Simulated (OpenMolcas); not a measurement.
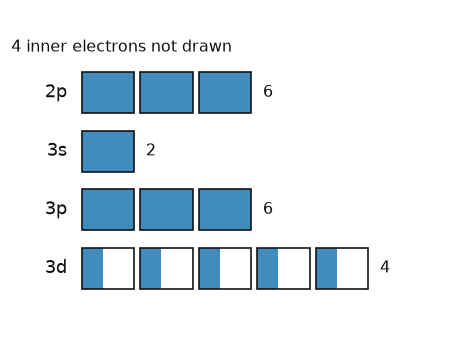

The outer shells of the leading configuration of the lowest level: a box for each of the 2l + 1 orbitals, shaded by the share of the shell that is filled, with the electron count at the right.

# Fe⁴⁺: multiconfigurational calculation (part 1 of 2)

System: Fe⁴⁺, among 6 point charges of −1.5 e at 1.87 Å, tetragonal octahedron (D4h), axial distortion 1.16, whose field is part of the energies.
Method: state-averaged CASSCF, active space 4 electrons in the shell 3d, basis ANO-RCC-VDZP, DKH2 scalar Hamiltonian, spin-orbit coupling by RASSI with atomic mean-field integrals (OpenMolcas).

Summary:

- outcome: converged
- energy of the lowest spin-free term: −1277.23112 hartree
- energy of the lowest spin-orbit level: −1277.23198 hartree
- largest spread among components of a term: 0.0 cm⁻¹
- hardware: 1 CPU thread, shared host
- wall time: 23 s

Remarks:

Without dynamic correlation the splittings between terms come out too large, often by 20 to 50 %. Limits: point charges lack covalency, field too small at true ligand charges; small active space favours high spin, ground spin may be wrong.

Input:
```
&GATEWAY
Coord
1

Fe 0.0 0.0 0.0
Basis=ANO-RCC-VDZP
Group=XYZ
NoMove
AngMom=0.0 0.0 0.0
AMFI
XField
3 Angstrom 0
1.870000 0.000000 0.000000 -1.500000
0.000000 1.870000 0.000000 -1.500000
0.000000 0.000000 2.169200 -1.500000
&SEWARD
&RASSCF
FileOrb=start.orb
Symmetry=1
Spin=5
nActEl=4 0 0
Inactive=3 6
Ras2=5 0
CIRoot=5 5 1
SDav=5
CIMx=300
Iter=120 100
PrWF=0.3
OrbListing=Nothing
MaxOrb=0
>>> COPY $Project.JobIph JOB001
&RASSCF
FileOrb=start.orb
Symmetry=1
Spin=3
nActEl=4 0 0
Inactive=3 6
Ras2=5 0
CIRoot=45 45 1
SDav=45
CIMx=300
Iter=120 100
PrWF=0.3
OrbListing=Nothing
MaxOrb=0
>>> COPY $Project.JobIph JOB002
&RASSCF
FileOrb=start.orb
Symmetry=1
Spin=1
nActEl=4 0 0
Inactive=3 6
Ras2=5 0
CIRoot=50 50 1
SDav=50
CIMx=300
Iter=120 100
PrWF=0.3
OrbListing=Nothing
MaxOrb=0
>>> COPY $Project.JobIph JOB003
&RASSI
NrOfJobIphs=3 5 45 50
1 2 3 4 5
1 2 3 4 5 6 7 8 9 10 11 12 13 14 15 16 17 18 19 20 21 22 23 24 25 26 27
28 29 30 31 32 33 34 35 36 37 38 39 40 41 42 43 44 45
1 2 3 4 5 6 7 8 9 10 11 12 13 14 15 16 17 18 19 20 21 22 23 24 25 26 27
28 29 30 31 32 33 34 35 36 37 38 39 40 41 42 43 44 45 46 47 48 49 50
IphNames
JOB001
JOB002
JOB003
EJob
SpinOrbit
DIPRint=1.0
SOCoupling=1000.0
Subsets=2
Property=9
'ANGMOM' 1 'ANGMOM' 2 'ANGMOM' 3 'MLTPL  1' 1 'MLTPL  1' 2 'MLTPL  1' 3
'AMFI' 1 'AMFI' 2 'AMFI' 3
SOProperty=3
'ANGMOM' 1 'ANGMOM' 2 'ANGMOM' 3
```

The file start.orb holds starting orbitals from an earlier step. A driver script formed the levels outside the program, from RASSI's spin-orbit matrix and the active-space energies, averaged over the components of each term or state.

Command:
```bash
OMP_NUM_THREADS=1 MOLCAS_MEM=1689 MOLCAS_PROJECT=a pymolcas a.inp > a.log  # once for each step of the input, in one work folder
```

Output (extracts):
```
--- SEWARD ---
Basis set label: FE.ANO-RCC...5S4P2D1F.

      Electronic valence basis set:
      ------------------
      Associated Effective Charge  26.000000 au
      Associated Actual Charge     26.000000 au
      Nuclear Model: Point charge

      Shell  nPrim  nBasis  Cartesian Spherical Contaminant
         s      21       5        X
         p      15       4        X
         d      10       2                 X
         f       6       1                 X
                  Relativistic Douglas-Kroll-Hess integrals:
                    - DKH order of Hamiltonian: 2
                    - DKH order of Properties : 0
                  Atomic mean-field integrals
--- RASSCF ---
Wave function specifications:
      -----------------------------

      Number of closed shell electrons          18
      Number of electrons in active shells       4
      Max number of holes in RAS1 space          0
      Max nr of electrons in RAS3 space          0
      Number of inactive orbitals                9
      Number of active orbitals                  5
      Number of secondary orbitals              20
      Spin quantum number                      2.0
      State symmetry                             1
Orbital specifications:
      -----------------------

      Symmetry species                           1   2
                                                ag  au
      Frozen orbitals                            0   0
      Inactive orbitals                          3   6
      Active orbitals                            5   0
      RAS1 orbitals                              0   0
      RAS2 orbitals                              5   0
      RAS3 orbitals                              0   0
      Secondary orbitals                         7  13
      Deleted orbitals                           0   0
      Number of basis functions                 15  19
      Number of CSFs                             5
      Number of root(s) required                 5
      Iter CI   SX   CI       RASSCF       Energy    max ROT     max BLB   max BLB  Level Ln srch  Step   QN
          iter iter root      energy       change     param      element    value   shift minimum  type update
 Nr of preliminary CI iterations:   1
      Total energies have been shifted. Add                -1000.00 au
        1   1    6    0  -276.63104312    0.00E+00  -2.39E-01*   4  10 2 -6.55E-01*  0.00   0.00    SX    NO
        2   1    5    0  -277.20062054   -5.70E-01*  2.57E-02    6  12 2  2.41E-01*  0.00   0.00    SX    NO
        3   1    5    0  -277.21662597   -1.60E-02*  2.18E-02    4  10 2 -3.69E-02*  0.00   0.00    SX    NO
        4   1    5    0  -277.21834819   -1.72E-03*  9.35E-03    6  12 2  2.32E-02*  0.00   0.00    SX    NO
        5   1    5    0  -277.21870022   -3.52E-04* -3.03E-03    4  10 2 -1.03E-02*  0.00   0.68    QN   YES
        6   1    4    0  -277.21880371   -1.03E-04*  6.74E-05    5  11 2 -1.17E-04*  0.00   1.02    QN   YES
        7   1    3    0  -277.21880375   -3.61E-08*  2.27E-05    6  10 1 -1.27E-05   0.00   0.99    QN   YES
        8   1    3    0  -277.21880375   -1.53E-10  -9.03E-06    6  10 1  8.45E-06   0.00   0.61    QN   YES
      Convergence after  8 iterations
        9   1    3    0  -277.21880375   -1.14E-10  -9.03E-06    6  12 2  2.18E-07   0.00   0.61    QN   YES
      Natural orbitals and occupation numbers for root  1
      sym 1:   1.000000   1.000000   1.000000   1.000000   0.000000
      Natural orbitals and occupation numbers for root  2
      sym 1:  -0.000000   1.000000   1.000000   1.000000   1.000000
      Natural orbitals and occupation numbers for root  3
      sym 1:   1.000000   1.000000   0.000000   1.000000   1.000000
::    RASSCF root number  1 Total energy:  -1277.23112166
::    RASSCF root number  2 Total energy:  -1277.22122115
::    RASSCF root number  3 Total energy:  -1277.21637783
::    RASSCF root number  4 Total energy:  -1277.21264906
::    RASSCF root number  5 Total energy:  -1277.21264906
--- RASSCF ---
Wave function specifications:
      -----------------------------

      Number of closed shell electrons          18
      Number of electrons in active shells       4
      Max number of holes in RAS1 space          0
      Max nr of electrons in RAS3 space          0
      Number of inactive orbitals                9
      Number of active orbitals                  5
      Number of secondary orbitals              20
      Spin quantum number                      1.0
      State symmetry                             1
Orbital specifications:
      -----------------------

      Symmetry species                           1   2
                                                ag  au
      Frozen orbitals                            0   0
      Inactive orbitals                          3   6
      Active orbitals                            5   0
      RAS1 orbitals                              0   0
      RAS2 orbitals                              5   0
      RAS3 orbitals                              0   0
      Secondary orbitals                         7  13
      Deleted orbitals                           0   0
      Number of basis functions                 15  19
      Number of CSFs                            45
      Number of root(s) required                45
      Iter CI   SX   CI       RASSCF       Energy    max ROT     max BLB   max BLB  Level Ln srch  Step   QN
          iter iter root      energy       change     param      element    value   shift minimum  type update
 Nr of preliminary CI iterations:   1
      Total energies have been shifted. Add                -1000.00 au
        1   1    5    0  -277.03193737    0.00E+00   1.46E-02    5  12 1 -1.72E-02*  0.00   0.00    SX    NO
        2   1    5    0  -277.03275811   -8.21E-04* -4.69E-03    6  10 2 -1.40E-02*  0.00   0.00    SX    NO
        3   1    5    0  -277.03286241   -1.04E-04*  2.34E-03    6  10 2  5.38E-03*  0.00   0.00    SX    NO
        4   1    4    0  -277.03288398   -2.16E-05*  1.07E-03    6  10 2 -2.58E-03*  0.00   0.00    SX    NO
        5   1    4    0  -277.03288861   -4.63E-06* -3.38E-04    6  10 2  1.19E-03*  0.00   0.68    QN   YES
        6   1    2    0  -277.03288986   -1.26E-06*  2.03E-06    4  12 2  1.23E-06   0.00   1.00    QN   YES
        7   1    2    0  -277.03288986   -1.82E-12   7.74E-07    6  10 1  6.42E-07   0.00   0.60    QN   YES
      Convergence after  7 iterations
        8   1    2    0  -277.03288986   -4.55E-13   7.74E-07    6  10 2 -4.28E-08   0.00   0.60    QN   YES
      Natural orbitals and occupation numbers for root  1
      sym 1:   1.022440   0.973728   0.166507   1.354237   0.483087
      Natural orbitals and occupation numbers for root  2
      sym 1:   1.022440   1.354237   0.483087   0.973728   0.166507
      Natural orbitals and occupation numbers for root  3
      sym 1:   1.248437   0.966611   0.695494   0.966611   0.122848
::    RASSCF root number  1 Total energy:  -1277.10614309
::    RASSCF root number  2 Total energy:  -1277.10614309
::    RASSCF root number  3 Total energy:  -1277.10493728
::    RASSCF root number  4 Total energy:  -1277.10490509
::    RASSCF root number  5 Total energy:  -1277.09999207
::    RASSCF root number  6 Total energy:  -1277.09799219
::    RASSCF root number  7 Total energy:  -1277.09799219
::    RASSCF root number  8 Total energy:  -1277.09706169
::    RASSCF root number  9 Total energy:  -1277.09622968
::    RASSCF root number 10 Total energy:  -1277.09319733
::    RASSCF root number 11 Total energy:  -1277.09319733
::    RASSCF root number 12 Total energy:  -1277.08639365
::    RASSCF root number 13 Total energy:  -1277.08596934
::    RASSCF root number 14 Total energy:  -1277.08596934
::    RASSCF root number 15 Total energy:  -1277.08340327
::    RASSCF root number 16 Total energy:  -1277.08157486
::    RASSCF root number 17 Total energy:  -1277.07953826
::    RASSCF root number 18 Total energy:  -1277.07953826
::    RASSCF root number 19 Total energy:  -1277.07426942
::    RASSCF root number 20 Total energy:  -1277.07261464
::    RASSCF root number 21 Total energy:  -1277.07261464
::    RASSCF root number 22 Total energy:  -1277.07100106
::    RASSCF root number 23 Total energy:  -1277.06686581
::    RASSCF root number 24 Total energy:  -1277.06686581
::    RASSCF root number 25 Total energy:  -1277.06680079
::    RASSCF root number 26 Total energy:  -1277.06568090
::    RASSCF root number 27 Total energy:  -1277.06539859
::    RASSCF root number 28 Total energy:  -1277.05899933
::    RASSCF root number 29 Total energy:  -1277.05899933
::    RASSCF root number 30 Total energy:  -1277.05892890
--- RASSCF ---
Wave function specifications:
      -----------------------------

      Number of closed shell electrons          18
      Number of electrons in active shells       4
      Max number of holes in RAS1 space          0
      Max nr of electrons in RAS3 space          0
      Number of inactive orbitals                9
      Number of active orbitals                  5
      Number of secondary orbitals              20
      Spin quantum number                      0.0
      State symmetry                             1
Orbital specifications:
      -----------------------

      Symmetry species                           1   2
                                                ag  au
      Frozen orbitals                            0   0
      Inactive orbitals                          3   6
      Active orbitals                            5   0
      RAS1 orbitals                              0   0
      RAS2 orbitals                              5   0
      RAS3 orbitals                              0   0
      Secondary orbitals                         7  13
      Deleted orbitals                           0   0
      Number of basis functions                 15  19
      Number of CSFs                            50
      Number of root(s) required                50
      Iter CI   SX   CI       RASSCF       Energy    max ROT     max BLB   max BLB  Level Ln srch  Step   QN
          iter iter root      energy       change     param      element    value   shift minimum  type update
 Nr of preliminary CI iterations:   1
      Total energies have been shifted. Add                -1000.00 au
        1   1    4    0  -276.94041648    0.00E+00  -7.39E-03    5  12 1 -8.76E-03*  0.00   0.00    SX    NO
        2   1    5    0  -276.94063067   -2.14E-04* -2.31E-03    6  10 2 -7.19E-03*  0.00   0.00    SX    NO
        3   1    4    0  -276.94065688   -2.62E-05*  1.16E-03    6  10 2  2.68E-03*  0.00   0.00    SX    NO
        4   1    4    0  -276.94066221   -5.32E-06* -5.21E-04    6  10 2 -1.28E-03*  0.00   0.00    SX    NO
        5   1    4    0  -276.94066332   -1.12E-06* -1.64E-04    6  10 2  5.83E-04*  0.00   0.69    QN   YES
        6   1    2    0  -276.94066362   -2.97E-07*  4.58E-07    1  12 2 -2.67E-07   0.00   1.00    QN   YES
        7   1    2    0  -276.94066362    2.73E-12  -1.12E-07    6  10 1  1.29E-07   0.00   0.05    QN   YES
      Convergence after  7 iterations
        8   1    2    0  -276.94066362   -6.82E-13  -1.12E-07    6  10 1  3.54E-08   0.00   0.05    QN   YES
      Natural orbitals and occupation numbers for root  1
      sym 1:   1.216483   0.847421   0.188211   1.216483   0.531401
      Natural orbitals and occupation numbers for root  2
      sym 1:   1.077688   0.918249   0.532660   1.360235   0.111169
      Natural orbitals and occupation numbers for root  3
      sym 1:   1.077688   1.360235   0.111169   0.918249   0.532660
::    RASSCF root number  1 Total energy:  -1277.04811930
::    RASSCF root number  2 Total energy:  -1277.04769897
::    RASSCF root number  3 Total energy:  -1277.04769897
::    RASSCF root number  4 Total energy:  -1277.04683226
::    RASSCF root number  5 Total energy:  -1277.03875854
::    RASSCF root number  6 Total energy:  -1277.03821710
::    RASSCF root number  7 Total energy:  -1277.03821710
::    RASSCF root number  8 Total energy:  -1277.03694444
::    RASSCF root number  9 Total energy:  -1277.03677340
::    RASSCF root number 10 Total energy:  -1277.03662473
::    RASSCF root number 11 Total energy:  -1277.03557158
::    RASSCF root number 12 Total energy:  -1277.03470386
::    RASSCF root number 13 Total energy:  -1277.03470386
::    RASSCF root number 14 Total energy:  -1277.03026990
::    RASSCF root number 15 Total energy:  -1277.02967302
::    RASSCF root number 16 Total energy:  -1277.02967302
::    RASSCF root number 17 Total energy:  -1277.02800019
::    RASSCF root number 18 Total energy:  -1277.02228682
::    RASSCF root number 19 Total energy:  -1277.02174941
::    RASSCF root number 20 Total energy:  -1277.01817347
::    RASSCF root number 21 Total energy:  -1277.01817347
::    RASSCF root number 22 Total energy:  -1277.01685280
::    RASSCF root number 23 Total energy:  -1276.99461199
::    RASSCF root number 24 Total energy:  -1276.98629416
::    RASSCF root number 25 Total energy:  -1276.98303886
::    RASSCF root number 26 Total energy:  -1276.97835950
::    RASSCF root number 27 Total energy:  -1276.97835950
::    RASSCF root number 28 Total energy:  -1276.97388773
::    RASSCF root number 29 Total energy:  -1276.94917722
::    RASSCF root number 30 Total energy:  -1276.94749468
```

(Continued in part 2.)
